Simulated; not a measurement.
# Si_i (6-fold void) in Si3N4 (P6_3/m), charge 0, part 2 of 2

One charge state (0) of a self-interstitial in Si3N4 (P6_3/m), run in a cell of 126 host atoms with 1 Si put in.

Plane-wave PAW DFT, PBEsol; relaxation and single points of a defect supercell.

So far: The starting structure; Geometry, PBEsol.

## Step 2: Geometry, PBEsol (continued)

Level of this step: plane-wave PAW DFT, PBEsol; relaxation of all atoms of a defect supercell; PAW set soft_1.

The steps of the relaxation:

```csv
step,energy less that of the first step (eV),largest force component (eV/Å)
1,0.0000,3.3656
2,-3.3092,2.0394
3,-5.1050,0.3830
4,-5.2320,0.2723
5,-5.2700,0.6500
6,-5.2944,0.1794
7,-5.3012,0.2905
8,-5.3160,0.2008
9,-5.2545,1.3200
10,-5.3482,0.1695
11,-5.3575,0.3260
12,-5.3613,0.2030
13,-5.3676,0.0993
14,-5.3691,0.0533
15,-5.3695,0.0149
16,-5.3695,0.0149
```

Relaxation step 9 was tried and not accepted.

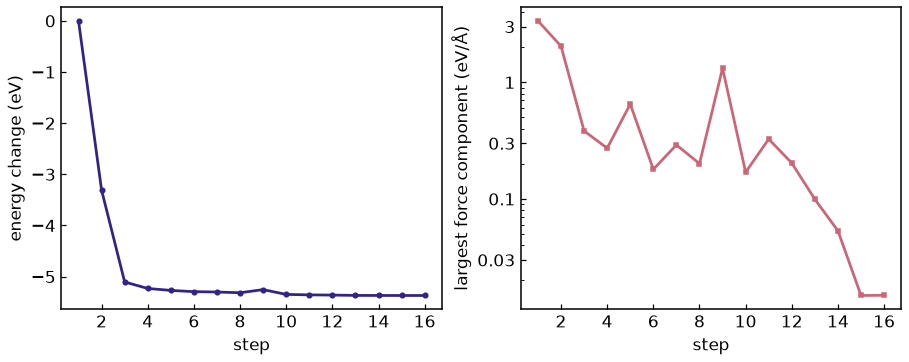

Energy and largest force along the relaxation.

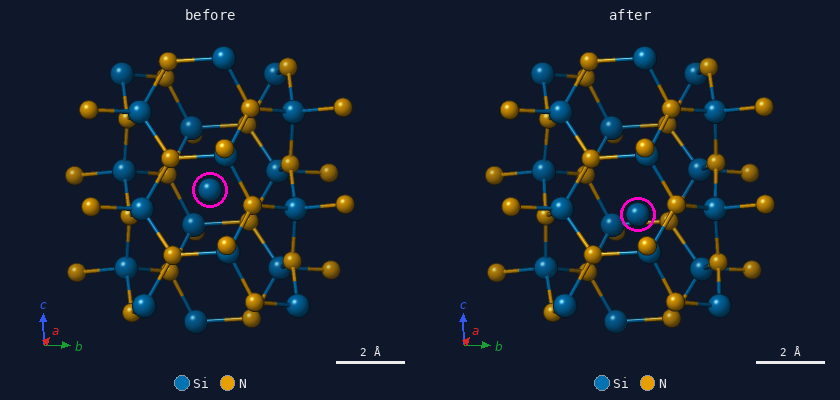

Before and after: the atoms that start within 5 Å of the centre. Si127, which moves most, is ringed if it is among them.

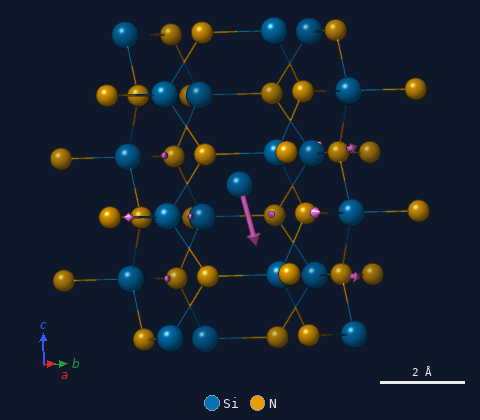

Displacements in the relaxation from the typed sites near the centre, exaggerated, the mean shift taken out; the longest in the cell stands for 0.76 Å.

The atoms that moved most (Å, from the sites as typed, ahead of the random displacement, the mean shift of all atoms taken out):

```
 atom      dx      dy      dz  length
Si127  -0.216   0.123  -0.718   0.760
  N76   0.112   0.160   0.006   0.195
 N121  -0.093   0.136   0.046   0.171
  N79  -0.092   0.135  -0.034   0.167
  N69   0.077  -0.114   0.005   0.138
 N117  -0.032  -0.095   0.011   0.101
  N75  -0.032  -0.094   0.001   0.100
 Si57  -0.016  -0.079   0.006   0.081
```

The largest force component ends at 0.0149 eV/Å, within the tolerance of 0.02 eV/Å. The energy fell by 5.37 eV, counted from the randomly displaced start.

Neighbours of Si127 at the end:

```
 atom  distance (Å)
  N84         2.117
 Si52         2.518
  N76         2.639
 Si57         2.659
  N69         2.756
 N121         2.803
  N79         2.805
Si102         2.883
 Si60         2.885
 N117         2.895
  N75         2.898
```

Among the atoms that came to bonding distance: Si52–Si127 2.52 Å (from 2.79).

## Step 3: Single point

Defect states can disperse in a cell of this size, so the energy is taken again at a 2×2×2 shifted mesh, on the relaxed structure. This run also reports how far each state near the gap is spread, and the spin density at the nuclei.

The sampling is now a 2×2×2 shifted mesh.

q0_M2.point/input.yaml reads:

```yaml
crystal:
  checkpoint: "../q0_M2.relax.run"
  host: checkpoint
basis:
  ecutwfc: 420
  xc_grid: 2
hamiltonian:
  xc: pbesol
  pseudopotentials: { kind: paw, paw: { folder: soft_1 }, xc_functional: pbe }
kpoints:
  mp_grid: { grid: [2, 2, 2], shift: [0.5, 0.5, 0.5] }
magnetization:
  spin_polarized: true
  initial_magnetization: 2
  spin_locking: { lock_magnetization: hard }
scf:
  occupations: { method: fermi_dirac, width: 0.01 }
  max_iter: 80
output:
  forces: true
  eigenvalues: true
  charged_corrections:
    epsilon: [4.29, 4.29, 4.37]
    static_epsilon: [8.29, 8.29, 8.25]
    defect_position: [0.0, 1.0, 0.666667]
  eigenstates: { localisation: true }
  populations: true
  efg: {}
  band_densities: [{ bands: [v1, v1] }, { bands: [c1, c1] }]
  write_density: true
  write_potential: true
  volumetric_format: npy
checkpoint:
  read: "../q0_M2.relax.run"
  write: "../q0_M2.point.run"
  compress: false
  write_wavefunctions: false
  write_every: 100000
```

Command:

```
$ dft run input.yaml --threads 4 --pin off --max-ram 15073MiB --backend cpu --events-out ev --progress --plain --runs-dir out
```

Numbers of over 12 decimals in the logs are rounded to 6 here.

Log:

```text
[...]
crystal.checkpoint: the structure is that of <dir>, a `relax` run, at its step 16: its result, under pbesol at a charge of 0 e; 127 atoms read, 0 with a starting moment; crystal.structure_sha256 for this input is
[...]
Crystal: 127 atoms, lattice volume = 1318.628 Å³
Basis set: ecut = 420 eV, 25805 PW (Γ), exchange–correlation on 180×180×120 points (8 copies of the dense FFT grid, shifted against one another)
Bands: 418, of which v1, the nominal top of the filled ones, is band 290 counted from 1 (289 counted from 0)
Symmetry: 1 space group operations
[...]
k-points: 4 of 8 (time reversal used)
[...]
Starting moments: Σ|m| = 2 μB on 127 of 127 sites; this step starts from the density that it was given
[...]
SCF iter   5: F=-61579.794130 eV  HF=-61579.794130 eV  |F-HF|=1.34e-9  |Δ(HF+E_count)|=   2.45e-8  Δρ=3.10e-7 (↑3.03e-7 ↓3.10e-7)  dr2=5.99e-9  dr2_m=8.83e-11  M=2.000 μB ∫|m|=2.055 μB  ethr=6.04e-12  ⟨swp⟩=8.1  Hψ=16681  notcnv=0
SCF 1 converged in 5 iterations: F = -61579.794130 eV  dr2 = 5.99e-9
[...]
SCF converged after 5 iterations
Magnetization: 2.0000 μB (291.0000 up, 289.0000 down)
Absolute magnetization: 2.0577 μB (∫|ρ↑−ρ↓|, with the PAW one-centre terms)
[...]
Per-site moments (μB) at R_I (Å): [(0.000205507, 0.714823), (0.000152481, 0.714424), (0.000105683, 0.714038), [... 124 left out ...]
Free energy (F): -61579.794130 eV
[...]
Internal energy: -61579.794130 eV  (E = F + TS)
E sigma→0 (E₀):  -61579.794130 eV
Fermi energy:    11.128385 (↑ 11.549312, ↓ 9.992876) eV
[...]
--- Forces (eV/Å), atoms counted from 1 ---
  atom   1  Si     0.00110481     0.00112586     0.00062100
  atom   2  Si     0.00061588    -0.00330668    -0.00194395
  [... 40 atoms left out ...]
  atom  43  Si    -0.00089566     0.00236856     0.00033407
  [... 8 atoms left out ...]
  atom  52  Si    -0.00034748    -0.00988090    -0.00493974
  [... 16 atoms left out ...]
  atom  69  N     -0.00247479    -0.00330787     0.00211764
  [... 6 atoms left out ...]
  atom  76  N     -0.00244068     0.00237531    -0.00394939
  [... 7 atoms left out ...]
  atom  84  N     -0.00517043    -0.00468523     0.00239763
  [... 8 atoms left out ...]
  atom  93  Si     0.00245630     0.00081023    -0.00103203
  [... 18 atoms left out ...]
  atom 112  N      0.00299758     0.00177126     0.00120925
  [... 4 atoms left out ...]
  atom 117  N      0.00358498    -0.00172697     0.00251348
  [... 3 atoms left out ...]
  atom 121  N      0.00955615     0.00635553     0.00873465
  [... 5 atoms left out ...]
  atom 127  Si    -0.00430935    -0.00334345    -0.00191213
  max |Σ_I F_I| component: 4.06e-6 eV/Å
--- PAW observables at the nuclei: V_zz in 10²¹ V/m², potentials from the cell's mean, atoms counted from 1 ---
  [... 84 lines on atoms farther from the defect left out ...]
  atom  43  Si V_zz =    +1.176607   η = 0.9894   by run symmetry: allowed
            electrostatic potential = -1359.726644 V   contact ρ = 12820.701083 e/Å³   contact ρ_s (e/Å³): all electrons +0.012805, valence +0.013077
  [... 16 lines on atoms farther from the defect left out ...]
  atom  52  Si V_zz =    -1.967345   η = 0.3653   by run symmetry: allowed
[...]
atom  69  N  V_zz =    -4.856551   η = 0.0155   by run symmetry: allowed
[...]
atom  76  N  V_zz =    -4.541312   η = 0.0581   by run symmetry: allowed
[...]
atom  84  N  V_zz =    -2.359502   η = 0.1059   by run symmetry: allowed
[...]
atom  93  Si V_zz =    +1.132281   η = 0.9127   by run symmetry: allowed
[...]
atom 112  N  V_zz =    -4.805059   η = 0.0308   by run symmetry: allowed
[...]
atom 117  N  V_zz =    -4.758203   η = 0.0501   by run symmetry: allowed
[...]
atom 121  N  V_zz =    -4.545225   η = 0.0476   by run symmetry: allowed
[...]
atom 127  Si V_zz =    +9.480396   η = 0.0341   by run symmetry: allowed
[...]
--- Band table (eV; the first three rows and the last of 8) ---
[...]
[... further k-points left out ...]
--- Löwdin populations: 127 sites ---
  site symbol       q [e]    m [muB]
     0     Si      2.6462     0.0006
     1     Si      2.6415     0.0005
  [... 40 atoms left out ...]
    42     Si      2.6785    -0.0024
  [... 8 atoms left out ...]
    51     Si      2.7592     0.0759
  [... 16 atoms left out ...]
    68      N      5.8726     0.0326
  [... 6 atoms left out ...]
    75      N      5.8681     0.0589
  [... 7 atoms left out ...]
    83      N      5.8094    -0.0035
  [... 8 atoms left out ...]
    92     Si      2.6563     0.0042
  [... 18 atoms left out ...]
   111      N      5.8828     0.0149
  [... 4 atoms left out ...]
   116      N      5.8767     0.0407
  [... 3 atoms left out ...]
   120      N      5.8732     0.0846
  [... 5 atoms left out ...]
   126     Si      4.0135     1.2758
  spilling = 0.014150 (of n_electrons = 580.000000)
--- Band densities, each state counted as filled ---
  window                                       electrons  max residual (eV)  cut levels
  bands: [v1, v1]                    1.000000 + 1.000000             3.5e-4           0
  bands: [c1, c1]                    1.000000 + 1.000000             4.2e-4           0
```

Run time: 7.4 min. Hardware: 4 threads of Arm Neoverse V2, shared host; peak memory 9.9 GiB; 28 min of CPU time.

Under PBEsol at a 2×2×2 shifted mesh the largest force component on this structure is 0.02 eV/Å.

From eigenstates.tsv, first k-point; energies on the run's zero. The participation number counts the atoms that a state is spread over, of 127; bands count from 0.

| spin | band | energy (eV) | occupation | participation | largest share on | share |
| --- | --- | --- | --- | --- | --- | --- |
| down | 283 | 7.769 | 1.00 | 56.5 | N62 | 0.04 |
| down | 284 | 7.875 | 1.00 | 30.8 | N105 | 0.07 |
| down | 285 | 7.947 | 1.00 | 30.8 | N62 | 0.07 |
| down | 286 | 7.980 | 1.00 | 73.9 | N24 | 0.02 |
| down | 287 | 8.056 | 1.00 | 35.3 | N62 | 0.09 |
| down | 288 | 8.442 | 1.00 | 6.4 | Si127 | 0.33 |
| down | 289 | 11.547 | 0.00 | 6.7 | Si127 | 0.35 |
| down | 290 | 11.598 | 0.00 | 3.9 | Si127 | 0.50 |
| down | 291 | 12.661 | 0.00 | 19.4 | Si127 | 0.19 |
| down | 292 | 12.797 | 0.00 | 90.1 | Si60 | 0.02 |
| down | 293 | 12.844 | 0.00 | 103.0 | Si127 | 0.03 |
| up | 285 | 7.939 | 1.00 | 33.5 | N20 | 0.07 |
| up | 286 | 7.963 | 1.00 | 67.0 | N24 | 0.04 |
| up | 287 | 8.022 | 1.00 | 11.3 | Si127 | 0.21 |
| up | 288 | 8.050 | 1.00 | 36.5 | N62 | 0.09 |
| up | 289 | 10.544 | 1.00 | 3.3 | Si127 | 0.54 |
| up | 290 | 10.711 | 1.00 | 6.0 | Si127 | 0.37 |
| up | 291 | 12.413 | 0.00 | 10.5 | Si127 | 0.27 |
| up | 292 | 12.762 | 0.00 | 84.1 | Si60 | 0.03 |
| up | 293 | 12.818 | 0.00 | 67.8 | Si102 | 0.04 |
| up | 294 | 12.822 | 0.00 | 85.8 | Si102 | 0.03 |
| up | 295 | 12.899 | 0.00 | 106.3 | Si102 | 0.02 |

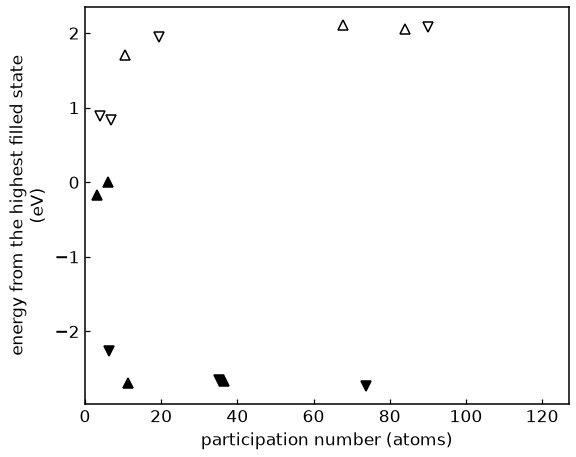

States next to the filling edge at the first k-point: energy against spread. Filled marks are occupied, open marks empty; triangles up and down are the spins.

Under PBEsol at the first k-point of a 2×2×2 shifted mesh, the highest filled state is spin up, spread over 6 of 127 atoms, and the lowest empty one, 0.84 eV above it, is spin down, spread over 7 of 127 atoms.

Löwdin populations of the atoms near the centre, and their excess over far atoms of the same element, which can also hold differences between inequivalent host sites (the log counts sites from 0):

```csv
atom,distance from the centre (Å),electrons,excess
Si127,0.77,4.014,1.370
N84,2.45,5.809,-0.094
N112,2.54,5.883,-0.020
N117,2.61,5.877,-0.026
N69,2.65,5.873,-0.031
N121,2.69,5.873,-0.030
N76,2.71,5.868,-0.035
Si52,2.75,2.759,0.116
```

The largest moments in the atoms' spheres: Si127 0.35, N121 0.06, N79 0.06, N76 0.04, N117 0.03, N75 0.03 μB.

Isotropic hyperfine couplings from the contact spin densities (Fermi contact term with core polarisation, no dipolar part), the largest:

```csv
atom,isotope,distance from the centre (Å),contact spin density (e/Å³),A (MHz)
Si52,29Si,2.75,0.242,-15.9
Si60,29Si,3.51,0.202,-13.3
Si102,29Si,2.82,0.201,-13.2
N121,14N,2.69,0.489,11.7
N79,14N,3.40,0.488,11.7
N76,14N,2.71,0.213,5.1
N117,14N,2.61,0.206,4.9
N75,14N,3.33,0.205,4.9
Si127,29Si,0.77,-0.0485,3.2
Si10,29Si,4.55,0.0477,-3.1
```

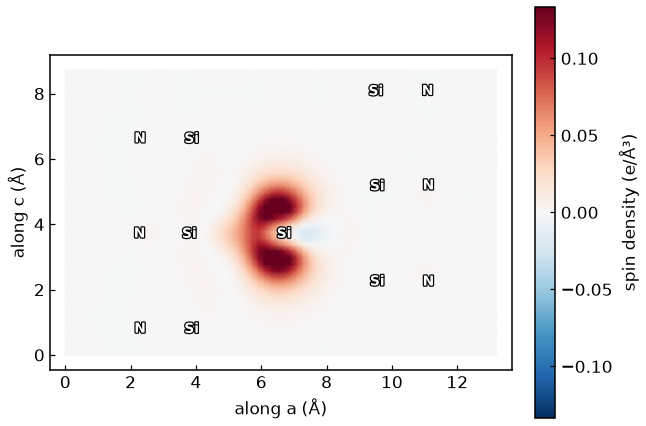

Spin density in the ac plane at fractional y = 0.000, through the centre, with atoms of Si and N within 0.45 Å of it.

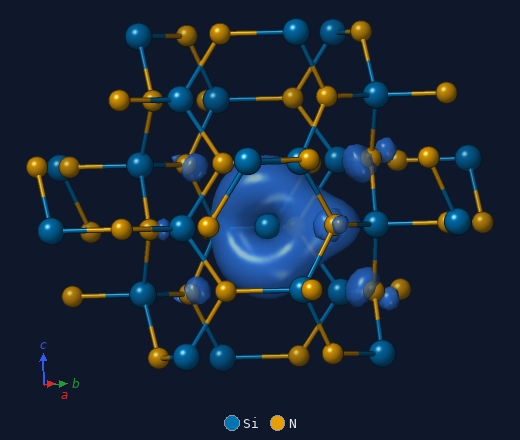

Surface of spin density = 0.048 e/Å³, which holds about 50 % of the integral of its size. Atoms within 5.5 Å of the centre are drawn.

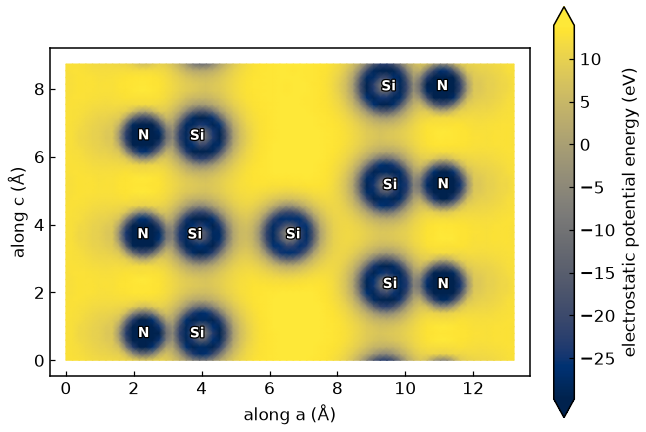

Electrostatic potential energy in the ac plane at fractional y = 0.000, through the centre, with atoms of Si and N within 0.45 Å of it. With pseudopotentials it is smooth inside the atoms' cores, unlike the true potential.

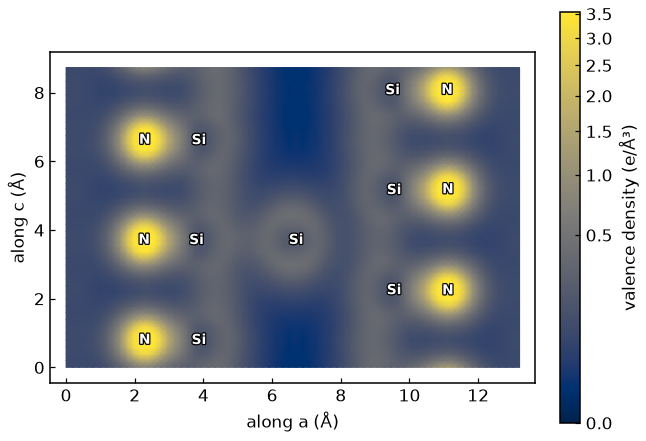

Valence density in the ac plane at fractional y = 0.000, through the centre, with atoms of Si and N within 0.45 Å of it. It is the smooth field of the valence electrons, not physical close to the nuclei. The colour scale is stretched toward low values.

## Step 4: Outcome

```json
{
  "charge": "0",
  "total moment": "2.00 μB, locked in the input",
  "energy over the lowest state of this charge, uncorrected": "0.04 eV",
  "energy gained in the first finished relaxation of this state as set up": "5.37 eV, from the start as set up",
  "largest displacement from the places given at the start": "0.76 Å",
  "neighbours of Si127": "N 2.12, Si 2.52, N 2.64, Si 2.66, N 2.76, N 2.80, N 2.81 Å",
  "highest filled state at the first k-point": "spin up, spread over 6 of 127 atoms",
  "lowest empty state at the first k-point": "0.84 eV above it, spin down, spread over 7 of 127 atoms",
  "largest contact hyperfine coupling": "-15.9 MHz (29Si, Si52)"
}
```

**Reading.** At charge 0 the cell relaxes by 5.37 eV from its start (a figure that depends in part on that start) in its first finished relaxation; after the last one (PBEsol) atoms stand up to 0.76 Å from the places given at the start; at the first k-point the highest filled state is spread over 6 of 127 atoms and the lowest empty one lies 0.84 eV above it. Another run of this charge, with another spin or start, lies 0.04 eV lower under PBEsol at a 2×2×2 shifted mesh, a margin that sampling or further relaxation can turn. The energy fell by 5.370 eV from the randomly displaced start; against the sites as typed, Si127 ends farthest off, by 0.76 Å, once the mean shift is taken out. Si127 ends 0.77 Å from where it was put, so the defect's name tells the start alone. What this leaves open: the images are only 8.7 Å apart; PBEsol makes the gap too small and tends to spread out bound carriers.

[Logs are printed without paths, hosts, clocks, repeated set-up lines and the standing remarks that a program may print on its own settings, such as how far it seeks lower states.]

[Hosts, paths, dates, database ids (printed as entryN), source tags and the programs' standing remarks are cut or masked in the printed files.]

[A defect's name tells the site on which it was built; relaxed atoms can leave that site.]

[For some hosts the program warned that the k-mesh of the response run may be too coarse for force constants and the static dielectric constant; such warnings are not shown here.]
